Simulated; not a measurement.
**GeAs+ (triplet): PBE, BLYP, r2SCAN, B97M-V, PBE0, B3LYP, wB97M-V, B2PLYP over vertical gaps between states, def2-QZVPP**

Aim: run GeAs+ (triplet) with these functionals over vertical gaps between states, and hold them against the top wave-function level at the same points.

Computed with an electronic-structure code, Gaussian basis. Level: def2-QZVPP, all electrons in the functionals, frozen cores in the correlation of double hybrids and RPA.

Plan: PBE, BLYP, r2SCAN, B97M-V, PBE0, B3LYP, wB97M-V, B2PLYP, at charge 1, triplet; charge 1, singlet; charge 1, quintet.

6 further runs of the same task are left out: 6 set aside as unsound or not needed.

## (1) The geometry

The geometry is a PBE0/def2-TZVP stationary point (not a proven minimum). No spin-orbit coupling is included. The filled d shell of Ge, As may be among the frozen orbitals whatever the setting's name suggests; the logs give the count.

2 atoms, charge 1, spin multiplicity 3.

Atoms are counted from 1 here; the program's logs count them from 0.

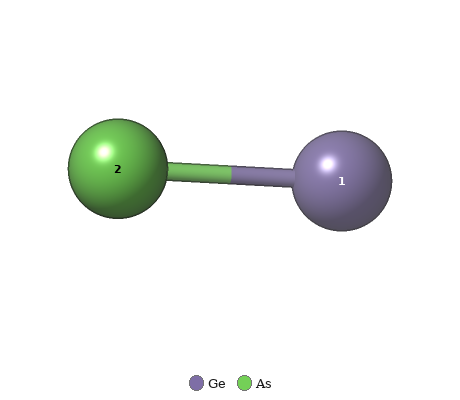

The geometry (germanium purple, arsenic green); atoms are numbered from 1 in the order of the file.

No dispersion term is added; B97M-V, wB97M-V hold VV10 nonlocal correlation. B3LYP takes the VWN-RPA correlation.

The geometry shown and the zero of energy belong to the point charge 1, triplet. The yardstick, RCCSD(T), and other wave-function levels (R restricted, U unrestricted, valence and pair active spaces) come from earlier runs.

## (2) PBE, charge 1, triplet

in.yaml

```yaml
crystal:
  periodic: [false, false, false]
  atoms:
    - {symbol: Ge, position_ang: [0.000000, 0.000000, 0.000000]}
    - {symbol: As, position_ang: [0.000000, 0.000000, 2.405300]}
basis:
  gaussian: {orbitals: "def2-QZVPP.json"}
total_charge: 1
magnetization: {spin_polarized: true, initial_magnetization: 2}
hamiltonian: {xc: {name: PBE}}
output: {orbitals: {seedname: orbitals}}
```

Launch:

```
$ dft run in.yaml --threads 1 --pin off --events-out ev --progress --plain --max-ram 2393MiB
```

Standard output:

```text
Functional definition: PBE
  name "PBE"
  cite "Perdew, Burke & Ernzerhof, Phys. Rev. Lett. 77, 3865 (1996) doi:10.1103/PhysRevLett.77.3865"
  parent pbe
  parameter kappa = 0.804
  parameter beta = 0.06672455060314922
  exchange = pbe_x(kappa = kappa, mu = beta*pi^2/3)
  correlation = pbe_c(beta = beta)
988 factors; their error is unknown
mean field evaluation 1: about -117333.5391 eV, gradient 1.8e1 eV
mean field evaluation 2: about -117316.7836 eV, gradient 4.7e1 eV
mean field evaluation 4: about -117335.1762 eV, gradient 4.5e0 eV
mean field evaluation 8: about -117335.2746 eV, gradient 1.5e-1 eV
mean field evaluation 16: about -117335.2746 eV, gradient 1.8e-5 eV
mean field evaluation 32: about -117334.7912 eV, gradient 6.7e-1 eV
mean field -117335.27460305 eV, -4311.9918089564 hartree, gradient 1.7e-5 eV, S^2 2.003784; 5 other end points of the search recorded, 0 dependent functions left out
reference -117335.27463988 eV, -4311.9918103101 hartree; 33, 31 occupied and 145, 147 virtual orbitals, 988 factors
Total energy: -117335.27463988 eV, -4311.9918103101 hartree
```

It took 17 s on 1 thread of Arm Neoverse V1, shared host; peak memory 0.37 GiB.

From the report: ⟨S²⟩ of the determinant 2.004 (pure triplet: 2.00).

## (3) PBE, charge 1, singlet

Edit in.yaml of step 2 so:

```diff
@@ -8,3 +8,3 @@
 total_charge: 1
-magnetization: {spin_polarized: true, initial_magnetization: 2}
+magnetization: {spin_polarized: true, initial_magnetization: 0}
 hamiltonian: {xc: {name: PBE}}
```

Launched as before.

Standard output (excerpt; [...] marks lines left out):

```text
Functional definition: PBE
  name "PBE"
  cite "Perdew, Burke & Ernzerhof, Phys. Rev. Lett. 77, 3865 (1996) doi:10.1103/PhysRevLett.77.3865"
  parent pbe
[...]
988 factors; their error is unknown
[...]
mean field -117335.03248678 eV, -4311.9829113478 hartree, gradient 6.1e-6 eV, S^2 1.005093; 15 other end points of the search recorded, 0 dependent functions left out
reference -117335.03252180 eV, -4311.9829126344 hartree; 32, 32 occupied and 146, 146 virtual orbitals, 988 factors
Total energy: -117335.03252180 eV, -4311.9829126344 hartree
```

Run time: 53 s. Hardware: 1 thread of Arm Neoverse V1, shared host; peak memory 0.41 GiB.

From the report: ⟨S²⟩ of the determinant 1.005 (pure singlet: 0.00). The determinant is far from a pure spin state, so its energy mixes those of several spin states (harmless only where they are near-degenerate, as at dissociation).

From charge 1, triplet: +0.242 eV.

## (4) PBE, charge 1, quintet

Edit in.yaml of step 3 so:

```diff
@@ -8,3 +8,3 @@
 total_charge: 1
-magnetization: {spin_polarized: true, initial_magnetization: 0}
+magnetization: {spin_polarized: true, initial_magnetization: 4}
 hamiltonian: {xc: {name: PBE}}
```

The command is unchanged.

Standard output:

```text
Functional definition: PBE
  name "PBE"
  cite "Perdew, Burke & Ernzerhof, Phys. Rev. Lett. 77, 3865 (1996) doi:10.1103/PhysRevLett.77.3865"
  parent pbe
  parameter kappa = 0.804
  parameter beta = 0.06672455060314922
  exchange = pbe_x(kappa = kappa, mu = beta*pi^2/3)
  correlation = pbe_c(beta = beta)
988 factors; their error is unknown
mean field evaluation 1: about -117332.2372 eV, gradient 1.6e1 eV
mean field evaluation 2: about -117331.0232 eV, gradient 2.3e1 eV
mean field evaluation 4: about -117333.3732 eV, gradient 2.9e0 eV
mean field evaluation 8: about -117333.3949 eV, gradient 1.2e-1 eV
mean field evaluation 16: about -117333.3230 eV, gradient 3.7e0 eV
mean field -117333.39487859 eV, -4311.9227303568 hartree, gradient 3.3e-5 eV, S^2 6.002193; 1 other end points of the search recorded, 0 dependent functions left out
reference -117333.39491935 eV, -4311.9227318547 hartree; 34, 30 occupied and 144, 148 virtual orbitals, 988 factors
Total energy: -117333.39491935 eV, -4311.9227318547 hartree
```

It took 8 s on 1 thread of Arm Neoverse V1, shared host; peak memory 0.34 GiB.

From the report: ⟨S²⟩ of the determinant 6.002 (pure quintet: 6.00).

From charge 1, triplet: +1.880 eV.

## (5) BLYP, charge 1, triplet

Edit in.yaml of step 4 so:

```diff
@@ -8,4 +8,3 @@
 total_charge: 1
-magnetization: {spin_polarized: true, initial_magnetization: 4}
-hamiltonian: {xc: {name: PBE}}
-output: {orbitals: {seedname: orbitals}}
+magnetization: {spin_polarized: true, initial_magnetization: 2}
+hamiltonian: {xc: {name: BLYP}}
```

Same command.

Standard output:

```text
Functional definition: BLYP
  name "BLYP"
  cite "Becke, Phys. Rev. A 38, 3098 (1988) doi:10.1103/PhysRevA.38.3098"
  cite "Lee, Yang & Parr, Phys. Rev. B 37, 785 (1988) doi:10.1103/PhysRevB.37.785"
  parameter beta = 0.0042
  parameter a = 0.04918
  parameter b = 0.132
  parameter c = 0.2533
  parameter d = 0.349
  exchange = b88_x(beta = beta)
  correlation = lyp_c(a = a, b = b, c = c, d = d)
988 factors; their error is unknown
mean field evaluation 1: about -117354.3907 eV, gradient 1.9e1 eV
mean field evaluation 2: about -117335.0081 eV, gradient 5.0e1 eV
mean field evaluation 4: about -117356.1935 eV, gradient 5.2e0 eV
mean field evaluation 8: about -117356.3375 eV, gradient 1.4e-1 eV
mean field evaluation 16: about -117356.3375 eV, gradient 4.3e-5 eV
mean field evaluation 32: about -117355.8315 eV, gradient 6.5e-6 eV
mean field -117356.33754192 eV, -4312.7658576830 hartree, gradient 2.3e-5 eV, S^2 2.002399; 5 other end points of the search recorded, 0 dependent functions left out
reference -117356.33780041 eV, -4312.7658671822 hartree; 33, 31 occupied and 145, 147 virtual orbitals, 988 factors
Total energy: -117356.33780041 eV, -4312.7658671822 hartree
```

Wall time 18 s (1 thread of Arm Neoverse V1, shared host); peak memory 0.36 GiB.

From the report: ⟨S²⟩ of the determinant 2.002 (pure triplet: 2.00).

## (6) BLYP, charge 1, singlet

Edit in.yaml of step 5 so:

```diff
@@ -8,3 +8,3 @@
 total_charge: 1
-magnetization: {spin_polarized: true, initial_magnetization: 2}
+magnetization: {spin_polarized: true, initial_magnetization: 0}
 hamiltonian: {xc: {name: BLYP}}
```

Same command.

Standard output (excerpt; [...] marks lines left out):

```text
Functional definition: BLYP
  name "BLYP"
  cite "Becke, Phys. Rev. A 38, 3098 (1988) doi:10.1103/PhysRevA.38.3098"
  cite "Lee, Yang & Parr, Phys. Rev. B 37, 785 (1988) doi:10.1103/PhysRevB.37.785"
[...]
988 factors; their error is unknown
[...]
mean field -117356.16249157 eV, -4312.7594247014 hartree, gradient 5.7e-6 eV, S^2 1.003472; 15 other end points of the search recorded, 0 dependent functions left out
reference -117356.16274871 eV, -4312.7594341508 hartree; 32, 32 occupied and 146, 146 virtual orbitals, 988 factors
Total energy: -117356.16274871 eV, -4312.7594341508 hartree
```

It took 57 s on 1 thread of Arm Neoverse V1, shared host; peak memory 0.4 GiB.

From the report: ⟨S²⟩ of the determinant 1.003 (pure singlet: 0.00). The determinant is far from a pure spin state, so its energy mixes those of several spin states (harmless only where they are near-degenerate, as at dissociation).

From charge 1, triplet: +0.175 eV.

## (7) BLYP, charge 1, quintet

Edit in.yaml of step 6 so:

```diff
@@ -8,3 +8,3 @@
 total_charge: 1
-magnetization: {spin_polarized: true, initial_magnetization: 0}
+magnetization: {spin_polarized: true, initial_magnetization: 4}
 hamiltonian: {xc: {name: BLYP}}
```

The command is unchanged.

Standard output:

```text
Functional definition: BLYP
  name "BLYP"
  cite "Becke, Phys. Rev. A 38, 3098 (1988) doi:10.1103/PhysRevA.38.3098"
  cite "Lee, Yang & Parr, Phys. Rev. B 37, 785 (1988) doi:10.1103/PhysRevB.37.785"
  parameter beta = 0.0042
  parameter a = 0.04918
  parameter b = 0.132
  parameter c = 0.2533
  parameter d = 0.349
  exchange = b88_x(beta = beta)
  correlation = lyp_c(a = a, b = b, c = c, d = d)
988 factors; their error is unknown
mean field evaluation 1: about -117353.0289 eV, gradient 1.7e1 eV
mean field evaluation 2: about -117351.6902 eV, gradient 2.4e1 eV
mean field evaluation 4: about -117354.2491 eV, gradient 3.0e0 eV
mean field evaluation 8: about -117354.2850 eV, gradient 6.3e-1 eV
mean field evaluation 16: about -117354.2729 eV, gradient 1.2e-3 eV
mean field -117354.27294996 eV, -4312.6899853278 hartree, gradient 6.8e-6 eV, S^2 6.001516; 1 other end points of the search recorded, 0 dependent functions left out
reference -117354.27320912 eV, -4312.6899948517 hartree; 34, 30 occupied and 144, 148 virtual orbitals, 988 factors
Total energy: -117354.27320912 eV, -4312.6899948517 hartree
```

It took 9.5 s on 1 thread of Arm Neoverse V1, shared host; peak memory 0.34 GiB.

From the report: ⟨S²⟩ of the determinant 6.002 (pure quintet: 6.00).

From charge 1, triplet: +2.065 eV.

## (8) r2SCAN, charge 1, triplet

Edit in.yaml of step 7 so:

```diff
@@ -8,3 +8,3 @@
 total_charge: 1
-magnetization: {spin_polarized: true, initial_magnetization: 4}
-hamiltonian: {xc: {name: BLYP}}
+magnetization: {spin_polarized: true, initial_magnetization: 2}
+hamiltonian: {xc: {name: r2SCAN}}
```

Same command.

Standard output (excerpt; [...] marks lines left out):

```text
Functional definition: r2SCAN
  name "r2SCAN"
  cite "Furness, Kaplan, Ning, Perdew & Sun, J. Phys. Chem. Lett. 11, 8208 (2020) doi:10.1021/acs.jpclett.0c02405"
  cite "Furness, Kaplan, Ning, Perdew & Sun, J. Phys. Chem. Lett. 11, 9248 (2020) doi:10.1021/acs.jpclett.0c03077"
  parent r2scan
[...]
988 factors; their error is unknown
[...]
mean field -117351.96299047 eV, -4312.6050958821 hartree, gradient 2.0e-5 eV, S^2 2.007491; 4 other end points of the search recorded, 0 dependent functions left out
reference -117351.96300593 eV, -4312.6050964503 hartree; 33, 31 occupied and 145, 147 virtual orbitals, 988 factors
Total energy: -117351.96300593 eV, -4312.6050964503 hartree
```

It took 34 s on 1 thread of Arm Neoverse V1, shared host; peak memory 0.41 GiB.

From the report: ⟨S²⟩ of the determinant 2.007 (pure triplet: 2.00).

## (9) r2SCAN, charge 1, singlet

Edit in.yaml of step 8 so:

```diff
@@ -8,3 +8,3 @@
 total_charge: 1
-magnetization: {spin_polarized: true, initial_magnetization: 2}
+magnetization: {spin_polarized: true, initial_magnetization: 0}
 hamiltonian: {xc: {name: r2SCAN}}
```

The command is unchanged.

Standard output (excerpt; [...] marks lines left out):

```text
Functional definition: r2SCAN
  name "r2SCAN"
  cite "Furness, Kaplan, Ning, Perdew & Sun, J. Phys. Chem. Lett. 11, 8208 (2020) doi:10.1021/acs.jpclett.0c02405"
  cite "Furness, Kaplan, Ning, Perdew & Sun, J. Phys. Chem. Lett. 11, 9248 (2020) doi:10.1021/acs.jpclett.0c03077"
  parent r2scan
[...]
988 factors; their error is unknown
[...]
mean field -117351.77523706 eV, -4312.5981960719 hartree, gradient 2.2e-6 eV, S^2 1.011799; 12 other end points of the search recorded, 0 dependent functions left out
reference -117351.77525240 eV, -4312.5981966355 hartree; 32, 32 occupied and 146, 146 virtual orbitals, 988 factors
Total energy: -117351.77525240 eV, -4312.5981966355 hartree
```

Wall time 1.8 min (1 thread of Arm Neoverse V1, shared host); peak memory 0.49 GiB.

From the report: ⟨S²⟩ of the determinant 1.012 (pure singlet: 0.00). The determinant is far from a pure spin state, so its energy mixes those of several spin states (harmless only where they are near-degenerate, as at dissociation).

From charge 1, triplet: +0.188 eV.

## (10) r2SCAN, charge 1, quintet

Edit in.yaml of step 9 so:

```diff
@@ -8,3 +8,3 @@
 total_charge: 1
-magnetization: {spin_polarized: true, initial_magnetization: 0}
+magnetization: {spin_polarized: true, initial_magnetization: 4}
 hamiltonian: {xc: {name: r2SCAN}}
```

The command is unchanged.

Standard output:

```text
Functional definition: r2SCAN
  name "r2SCAN"
  cite "Furness, Kaplan, Ning, Perdew & Sun, J. Phys. Chem. Lett. 11, 8208 (2020) doi:10.1021/acs.jpclett.0c02405"
  cite "Furness, Kaplan, Ning, Perdew & Sun, J. Phys. Chem. Lett. 11, 9248 (2020) doi:10.1021/acs.jpclett.0c03077"
  parent r2scan
  parameter k0 = 0.174
  parameter k1 = 0.065
  parameter a1 = 4.9479
  exchange = r2scan_x(k0 = k0, k1 = k1, a1 = a1)
  correlation = r2scan_c
988 factors; their error is unknown
mean field evaluation 1: about -117349.2507 eV, gradient 1.4e1 eV
mean field evaluation 2: about -117348.8618 eV, gradient 1.9e1 eV
mean field evaluation 4: about -117350.2011 eV, gradient 2.1e0 eV
mean field evaluation 8: about -117350.2078 eV, gradient 1.2e-1 eV
mean field evaluation 16: about -117350.2078 eV, gradient 1.4e-5 eV
mean field -117350.20783342 eV, -4312.5405950504 hartree, gradient 1.4e-5 eV, S^2 6.005408; 1 other end points of the search recorded, 0 dependent functions left out
reference -117350.20784955 eV, -4312.5405956434 hartree; 34, 30 occupied and 144, 148 virtual orbitals, 988 factors
Total energy: -117350.20784955 eV, -4312.5405956434 hartree
```

It took 19 s on 1 thread of Arm Neoverse V1, shared host; peak memory 0.37 GiB.

From the report: ⟨S²⟩ of the determinant 6.005 (pure quintet: 6.00).

From charge 1, triplet: +1.755 eV.

## (11) B97M-V, charge 1, triplet

Edit in.yaml of step 10 so:

```diff
@@ -8,3 +8,3 @@
 total_charge: 1
-magnetization: {spin_polarized: true, initial_magnetization: 4}
-hamiltonian: {xc: {name: r2SCAN}}
+magnetization: {spin_polarized: true, initial_magnetization: 2}
+hamiltonian: {xc: {name: B97M-V}}
```

Launched as before.

Standard output (excerpt; [...] marks lines left out):

```text
Functional definition: B97M-V
  name "B97M-V"
  cite "Mardirossian & Head-Gordon, J. Chem. Phys. 142, 074111 (2015) doi:10.1063/1.4907719"
  cite "Becke, J. Chem. Phys. 107, 8554 (1997) doi:10.1063/1.475007"
  cite "Vydrov & Van Voorhis, J. Chem. Phys. 133, 244103 (2010) doi:10.1063/1.3521275"
  # Of w^i u^j: cxij and so on, Table III.
[...]
  gx(w, u) = cx00 + cx01*u + cx02*u^2 + (cx10 + cx11*u)*w
  gss(w, u) = css00 + css02*u^2 + css10*w + (css32*w^3 + css42*w^4)*u^2
  gos(w, u) = cos00 + cos01*u + cos03*u^3 + cos10*w + cos32*w^3*u^2
[...]
      + integral(e_c_pw_mod_opposite_spin*gos(b97_w_opposite, b97_u_opposite)) + vv10(b, c)
988 factors; their error is unknown
[...]
mean field -117330.53453456 eV, -4311.8176146523 hartree, gradient 2.7e-5 eV, S^2 2.005906; 4 other end points of the search recorded, 0 dependent functions left out
reference -117330.53458666 eV, -4311.8176165672 hartree; 33, 31 occupied and 145, 147 virtual orbitals, 988 factors
Total energy: -117330.53458666 eV, -4311.8176165672 hartree
```

Run time: 48 s. Hardware: 1 thread of Arm Neoverse V1, shared host; peak memory 0.47 GiB.

From the report: ⟨S²⟩ of the determinant 2.006 (pure triplet: 2.00).

## (12) B97M-V, charge 1, singlet

Edit in.yaml of step 11 so:

```diff
@@ -8,3 +8,3 @@
 total_charge: 1
-magnetization: {spin_polarized: true, initial_magnetization: 2}
+magnetization: {spin_polarized: true, initial_magnetization: 0}
 hamiltonian: {xc: {name: B97M-V}}
```

Same command.

Standard output (excerpt; [...] marks lines left out):

```text
Functional definition: B97M-V
  name "B97M-V"
  cite "Mardirossian & Head-Gordon, J. Chem. Phys. 142, 074111 (2015) doi:10.1063/1.4907719"
  cite "Becke, J. Chem. Phys. 107, 8554 (1997) doi:10.1063/1.475007"
  cite "Vydrov & Van Voorhis, J. Chem. Phys. 133, 244103 (2010) doi:10.1063/1.3521275"
  # Of w^i u^j: cxij and so on, Table III.
[...]
  gx(w, u) = cx00 + cx01*u + cx02*u^2 + (cx10 + cx11*u)*w
  gss(w, u) = css00 + css02*u^2 + css10*w + (css32*w^3 + css42*w^4)*u^2
  gos(w, u) = cos00 + cos01*u + cos03*u^3 + cos10*w + cos32*w^3*u^2
[...]
      + integral(e_c_pw_mod_opposite_spin*gos(b97_w_opposite, b97_u_opposite)) + vv10(b, c)
988 factors; their error is unknown
[...]
mean field -117330.27372993 eV, -4311.8080302590 hartree, gradient 1.6e-5 eV, S^2 1.007302; 12 other end points of the search recorded, 0 dependent functions left out
reference -117330.27377987 eV, -4311.8080320941 hartree; 32, 32 occupied and 146, 146 virtual orbitals, 988 factors
Total energy: -117330.27377987 eV, -4311.8080320941 hartree
```

Wall time 2.6 min (1 thread of Arm Neoverse V1, shared host); peak memory 0.53 GiB.

From the report: ⟨S²⟩ of the determinant 1.007 (pure singlet: 0.00). The determinant is far from a pure spin state, so its energy mixes those of several spin states (harmless only where they are near-degenerate, as at dissociation).

From charge 1, triplet: +0.261 eV.

## (13) B97M-V, charge 1, quintet

Edit in.yaml of step 12 so:

```diff
@@ -8,3 +8,3 @@
 total_charge: 1
-magnetization: {spin_polarized: true, initial_magnetization: 0}
+magnetization: {spin_polarized: true, initial_magnetization: 4}
 hamiltonian: {xc: {name: B97M-V}}
```

The command is unchanged.

Standard output (excerpt; [...] marks lines left out):

```text
Functional definition: B97M-V
  name "B97M-V"
  cite "Mardirossian & Head-Gordon, J. Chem. Phys. 142, 074111 (2015) doi:10.1063/1.4907719"
  cite "Becke, J. Chem. Phys. 107, 8554 (1997) doi:10.1063/1.475007"
  cite "Vydrov & Van Voorhis, J. Chem. Phys. 133, 244103 (2010) doi:10.1063/1.3521275"
  # Of w^i u^j: cxij and so on, Table III.
[...]
  gx(w, u) = cx00 + cx01*u + cx02*u^2 + (cx10 + cx11*u)*w
  gss(w, u) = css00 + css02*u^2 + css10*w + (css32*w^3 + css42*w^4)*u^2
  gos(w, u) = cos00 + cos01*u + cos03*u^3 + cos10*w + cos32*w^3*u^2
[...]
      + integral(e_c_pw_mod_opposite_spin*gos(b97_w_opposite, b97_u_opposite)) + vv10(b, c)
988 factors; their error is unknown
[...]
mean field -117328.70558578 eV, -4311.7504020245 hartree, gradient 3.1e-5 eV, S^2 6.003527; 1 other end points of the search recorded, 0 dependent functions left out
reference -117328.70564265 eV, -4311.7504041143 hartree; 34, 30 occupied and 144, 148 virtual orbitals, 988 factors
Total energy: -117328.70564265 eV, -4311.7504041143 hartree
```

It took 28 s on 1 thread of Arm Neoverse V1, shared host; peak memory 0.43 GiB.

From the report: ⟨S²⟩ of the determinant 6.004 (pure quintet: 6.00).

From charge 1, triplet: +1.829 eV.

## (14) PBE0, charge 1, triplet

Edit in.yaml of step 13 so:

```diff
@@ -8,3 +8,4 @@
 total_charge: 1
-magnetization: {spin_polarized: true, initial_magnetization: 4}
-hamiltonian: {xc: {name: B97M-V}}
+magnetization: {spin_polarized: true, initial_magnetization: 2}
+hamiltonian: {xc: {name: PBE0}}
+output: {orbitals: {seedname: orbitals}}
```

The command is unchanged.

Standard output:

```text
Functional definition: PBE0
  name "PBE0"
  cite "Adamo & Barone, J. Chem. Phys. 110, 6158 (1999) doi:10.1063/1.478522"
  cite "Perdew, Burke & Ernzerhof, Phys. Rev. Lett. 77, 3865 (1996) doi:10.1103/PhysRevLett.77.3865"
  parent pbe
  parameter a = 0.25
  parameter kappa = 0.804
  parameter beta = 0.06672455060314922
  exchange = (1 - a)*pbe_x(kappa = kappa, mu = beta*pi^2/3) + a*exact_x
  correlation = pbe_c(beta = beta)
1104 factors; their error is unknown
mean field evaluation 1: about -117336.6501 eV, gradient 1.4e1 eV
mean field evaluation 2: about -117334.9568 eV, gradient 2.3e1 eV
mean field evaluation 4: about -117337.8405 eV, gradient 1.4e0 eV
mean field evaluation 8: about -117338.1249 eV, gradient 3.1e-1 eV
mean field evaluation 16: about -117338.1249 eV, gradient 4.3e-5 eV
mean field -117338.12492522 eV, -4312.0965563643 hartree, gradient 1.6e-5 eV, S^2 2.005127; 1 other end points of the search recorded, 0 dependent functions left out
reference -117338.12495288 eV, -4312.0965573806 hartree; 33, 31 occupied and 145, 147 virtual orbitals, 1104 factors
Total energy: -117338.12495288 eV, -4312.0965573806 hartree
```

Wall time 15 s (1 thread of Arm Neoverse V1, shared host); peak memory 0.5 GiB.

From the report: ⟨S²⟩ of the determinant 2.005 (pure triplet: 2.00).

## (15) PBE0, charge 1, singlet

Edit in.yaml of step 14 so:

```diff
@@ -8,3 +8,3 @@
 total_charge: 1
-magnetization: {spin_polarized: true, initial_magnetization: 2}
+magnetization: {spin_polarized: true, initial_magnetization: 0}
 hamiltonian: {xc: {name: PBE0}}
```

Same command.

Standard output (excerpt; [...] marks lines left out):

```text
Functional definition: PBE0
  name "PBE0"
  cite "Adamo & Barone, J. Chem. Phys. 110, 6158 (1999) doi:10.1063/1.478522"
  cite "Perdew, Burke & Ernzerhof, Phys. Rev. Lett. 77, 3865 (1996) doi:10.1103/PhysRevLett.77.3865"
  parent pbe
[...]
1104 factors; their error is unknown
[...]
mean field -117337.86586923 eV, -4312.0870362320 hartree, gradient 7.6e-6 eV, S^2 1.007308; 10 other end points of the search recorded, 0 dependent functions left out
reference -117337.86589549 eV, -4312.0870371973 hartree; 32, 32 occupied and 146, 146 virtual orbitals, 1104 factors
Total energy: -117337.86589549 eV, -4312.0870371973 hartree
```

Run time: 97 s. Hardware: 1 thread of Arm Neoverse V1, shared host; peak memory 0.71 GiB.

From the report: ⟨S²⟩ of the determinant 1.007 (pure singlet: 0.00). The determinant is far from a pure spin state, so its energy mixes those of several spin states (harmless only where they are near-degenerate, as at dissociation).

From charge 1, triplet: +0.259 eV.

[end of part 1 of 2]
